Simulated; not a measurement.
# The crystal structure of BaSi

BaSi in the orthorhombic space group Cmcm, with a = 4.913 Å, b = 11.755 Å and c = 4.034 Å. The picture shows the structure after relaxing cell and atoms with LDA.

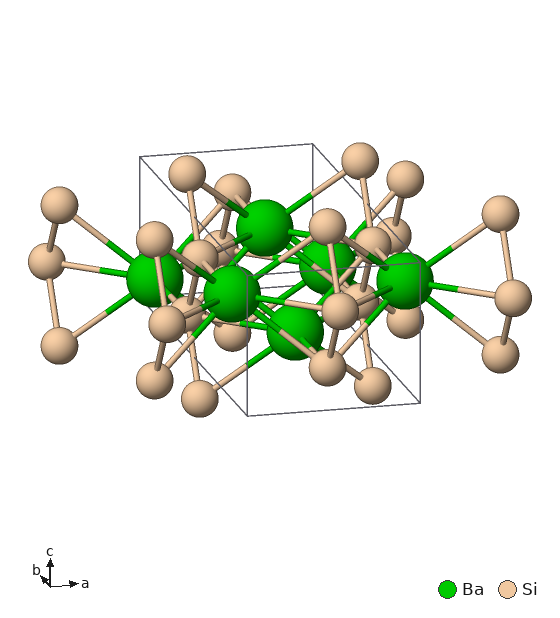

Thin lines mark the conventional cell. Atoms beyond the cell are drawn where they complete the neighbours of those inside.

Each Ba has seven Si neighbours, six at 3.33–3.40 Å and one at 3.52 Å. Each Si is bound to seven Ba and two Si. Taken together, the bonds run through the whole crystal in three dimensions.

The conventional cell holds 4 formula units in 233.0 Å³, which makes a density of 4.72 g/cm³.

The run (cell relaxation, LDA, BaSi, 4 atoms, k-mesh 8×8×8, cutoff 420 eV) took 19 s on 4 threads of Arm Neoverse V2, shared host.
